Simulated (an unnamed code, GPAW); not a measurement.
# Cost against accuracy in the optics of HfTeSe (model structure), part 2 of 2

Settings are changed, step by step, from a base run on HfTeSe (model structure). The structure is a model built here, which may or may not match a known phase. The cell is first relaxed with the unnamed code.

GPAW 26.7.0; DFT, LDA, plane-wave PAW (GPAW data sets), scalar-relativistic, RPA, optical limit.

So far. Step 3 (Ground state): There are states at the Fermi level within the smearing, so the occupations stay smeared and the carriers get a Drude term.

### Step 8. Fewer bands

How many empty bands does the window need?

df.py

```python
from gpaw.response.df import DielectricFunction

df = DielectricFunction('full.gpw', frequencies={'type': 'nonlinear', 'domega0': 0.03, 'omega2': 8},
                        ecut=30,
                        eta=0.05,
                        nbands=25,
                        truncation='2D',
                        rate=0.05,
                        txt='df.txt')
for direction in ['x']:
    df.get_polarizability(xc='RPA', direction=direction, filename=f'df_{direction}.csv')
```

Command:

```bash
$ OMP_NUM_THREADS=1 python df.py
```

Numbers of over 12 decimals in the logs are rounded to 6 here.

The program printed:

```text
Using integrator: PointIntegrator
NonLinearFrequencyDescriptor(from 0.000 to 72.254 eV, 509 points)
Nonperiodic BCs:  [False False  True]
Using integrator: PointIntegrator
NonLinearFrequencyDescriptor(from 0.000 to 72.254 eV, 509 points)
Nonperiodic BCs:  [False False  True]
Using integrator: PointIntegrator

Calculating chi0 body with:
    Ground state adapter containing:
    Number of spins: 1
    Number of kpoints: 576
    Number of irreducible kpoints: 61
    Number of completely occupied states: 10
    Number of partially occupied states: 13

[...]
Integral kind: spectral function wings

Calculating drude chi0 with:
    Number of frequency points:509
    Plasma frequency decay rate: 0.05 eV

    Ground state adapter containing:
    Number of spins: 1
    Number of kpoints: 576
    Number of irreducible kpoints: 61
    Number of completely occupied states: 10
    Number of partially occupied states: 13

Symmetries of q_c:
    Direct symmetries (Uq -> q): 6
    Indirect symmetries (TUq -> q): 6
In total 12 allowed symmetries.

61 groups of equivalent kpoints. 89.409722% reduction.

Integral kind: intraband
Plasma frequency:
[[1.22-0.j 0.  +0.j 0.  +0.j]
 [0.  +0.j 1.22-0.j 0.  +0.j]
 [0.  +0.j 0.  +0.j 0.  -0.j]]
```

The runs together. Absorbance of the free sheet against photon energy; read off at these points:

```
photon energy (eV)  base run (%)  fewer bands (%)
               1.0          7.73             7.66
               1.4          17.2             17.3
               2.0          4.31             4.41
               3.0          4.14             4.13
               4.0          6.53             6.55
               5.0          11.8             11.8
               6.0          18.1                -
               6.8          14.8                -
               7.0          11.1                -
               7.6          12.6                -
               8.0          11.7                -
               9.0          8.78                -
              10.0          7.06                -
              11.0          5.36                -
              12.0          6.18                -
              13.0          5.42                -
              14.0          4.61                -
              15.0          3.63                -
              16.0          3.99                -
              17.0          3.20                -
```

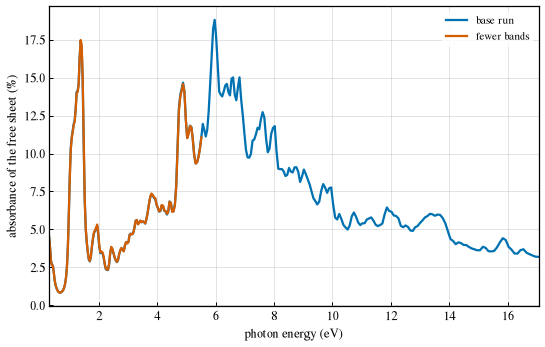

Absorbance of the free sheet, plotted against photon energy.

### Step 9. Coarser mesh, 12×12×1

A change of the response mesh tests the sum over the zone.

This step: DFT, LDA, plane-wave PAW (GPAW data sets), scalar-relativistic, bands at fixed density (GPAW 26.7.0).

nscf.py

```python
from ase.dft.bandgap import bandgap
from gpaw import GPAW, FermiDirac

calc = GPAW('gs.gpw').fixed_density(kpts={'size': (12, 12, 1), 'gamma': True}, nbands=57, convergence={'bands': 51},
                                    occupations=FermiDirac(0.05), txt='nscf.txt')
print('gap (eV)', bandgap(calc, output=None)[0])
print('direct gap (eV)', bandgap(calc, direct=True, output=None)[0])
print('top band over the Fermi level (eV)', min(calc.get_eigenvalues(kpt=k)[50] for k in range(len(calc.get_ibz_k_points()))) - calc.get_fermi_level())
calc.write('full.gpw', mode='all')
```

Command:

```bash
$ OMP_NUM_THREADS=1 python nscf.py
```

The program printed:

```text
Diagonalizing LCAO Hamiltonian
Converting LCAO to pw mode
convergence criteria:
- Maximum integral of absolute [eigenst]ate change: 4e-08 eV^2 / valence electron
maximum number of iterations: 150

SCF iterations
|iter     |      energy | eigst |  dens |
|iter:   1||             | +3.56 |       |
|iter:   2||             | +2.16 |       |
|iter:   3||             | +1.23 |       |
[...]
|iter:  14||             | -6.86 |       |
|iter:  15||             | -7.32 |       |
|iter:  16||             | -7.74c|       |
SCF steps: 16
  __  _  _
 | _ |_)|_||  |
 |__||  | ||/\| - 26.7.0

Versions:
  Python: 3.12.14
  ASE:    3.29.0
  Numpy:  2.5.5
  Scipy:  1.18.1
  Libxc:  7.0.0

Input parameters:
  mode=PW(ecut=500.0),
  convergence={'bands': 51},
  gpts=array([ 20,  20, 100]),
  kpts=MonkhorstPack(size=(12, 12, 1), gamma=True),
  maxiter=150,
  nbands=57,
  occupations=Occupations(name='fermi-dirac', width=0.05, fixmagmom=False),
  parallel={},
  xc=XC(name='LDA')

--- standard output ---
gap (eV) 0.0
direct gap (eV) 0.0
top band over the Fermi level (eV) 17.160881
```

### Step 10. Dielectric function on the coarser mesh, 12×12×1

The spectrum is a sum over the zone, so the mesh is the first thing to converge.

This step: DFT, LDA, plane-wave PAW (GPAW data sets), scalar-relativistic, RPA, optical limit (GPAW 26.7.0).

df.py, as its differences from that of step 8:

```diff
@@ -5,3 +5,3 @@
                         eta=0.05,
-                        nbands=25,
+                        nbands=51,
                         truncation='2D',
```

Command:

```bash
$ OMP_NUM_THREADS=1 python df.py
```

The program printed:

```text
Using integrator: PointIntegrator
NonLinearFrequencyDescriptor(from 0.000 to 81.948 eV, 522 points)
Nonperiodic BCs:  [False False  True]
Using integrator: PointIntegrator
NonLinearFrequencyDescriptor(from 0.000 to 81.948 eV, 522 points)
Nonperiodic BCs:  [False False  True]
Using integrator: PointIntegrator

Calculating chi0 body with:
    Ground state adapter containing:
    Number of spins: 1
    Number of kpoints: 144
    Number of irreducible kpoints: 19
    Number of completely occupied states: 10
    Number of partially occupied states: 13

[...]
Integral kind: spectral function wings

Calculating drude chi0 with:
    Number of frequency points:522
    Plasma frequency decay rate: 0.05 eV

    Ground state adapter containing:
    Number of spins: 1
    Number of kpoints: 144
    Number of irreducible kpoints: 19
    Number of completely occupied states: 10
    Number of partially occupied states: 13

Symmetries of q_c:
    Direct symmetries (Uq -> q): 6
    Indirect symmetries (TUq -> q): 6
In total 12 allowed symmetries.

19 groups of equivalent kpoints. 86.805556% reduction.

Integral kind: intraband
Plasma frequency:
[[1.21-0.j 0.  +0.j 0.  -0.j]
 [0.  +0.j 1.21-0.j 0.  +0.j]
 [0.  -0.j 0.  +0.j 0.  -0.j]]
```

The sum runs over mesh points 0.16 Å⁻¹ apart with no interpolation, so peaks are partly noise of the mesh, and the Drude plasma energy, a sum over the Fermi surface, isn't converged.

The absorbance of the free sheet has structure finer than the step of the table below, so its rows give means over 1 eV, whole bins alone (the curve runs from 0.305 to 17.1 eV). Peaks (eV: height): base run 1.4: 17.4, 1.9: 5.22, 4.9: 14.7, 6.0: 18.8, 7.6: 12.7; dielectric function on the coarser mesh, 12×12×1 1.2: 19.5, 4.9: 14.2, 6.0: 18.5, 6.7: 15.5, 7.6: 12.5, 8.0: 13.4, 10.0: 9.23.

The runs together. The absorbance of the free sheet by photon energy; means over each step:

```
photon energy (eV)  base run (%)  dielectric function on the coarser mesh, 12×12×1 (%)
                 1          7.51                                                  7.62
                 2          3.82                                                  4.11
                 3          4.31                                                  4.42
                 4          6.41                                                  6.13
                 5          10.8                                                  10.9
                 6          14.3                                                  14.3
                 7          12.3                                                  12.1
                 8          10.4                                                  10.6
                 9          8.26                                                  8.01
                10          6.61                                                  6.70
                11          5.56                                                  5.65
                12          5.69                                                  5.68
                13          5.47                                                  5.43
                14          4.89                                                  4.88
                15          3.73                                                  3.69
                16          3.82                                                  3.85
```

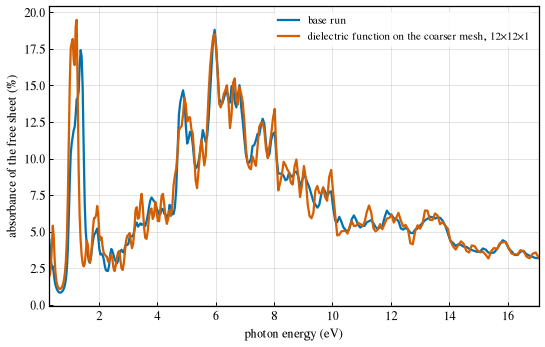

Absorbance of the free sheet against photon energy.

### Step 11. Outcome

**Reading.** The carriers' damping of 0.05 eV is typed, not computed; it shapes the response at the lowest energies. The run has no spin polarisation; magnetic order or correlation, untested here, could change the spectrum. Spin-orbit coupling is left out although heavy atoms are present. The curves end at 17 eV, about where the summed bands run out. GPAW gives the polarisability directly, with the Coulomb interaction cut off across the sheet. In this version of GPAW the matrix elements of the optical limit are incomplete, which can lower ε − 1 by up to a tenth where first-row anions or d states rule, and shift it by more in d metals. GPAW's carrier term has the form −ωp²/(ω + i·rate)², which damps like twice the rate and fails at low energy, so the curves leave the lowest energies out. In the base run the sum runs over mesh points 0.08 Å⁻¹ apart with no interpolation, so peaks are partly noise of the mesh, and the Drude plasma energy, a sum over the Fermi surface, isn't converged.

[Machine, clock and banner lines and Python warnings are left out of the logs.]

[Logs are printed without paths, hosts, clocks, repeated set-up lines and the standing remarks that a program may print on its own settings, such as how far it seeks lower states.]

[Hosts, paths, dates, database ids (printed as entryN), source tags and the programs' standing remarks are cut or masked in the printed files.]
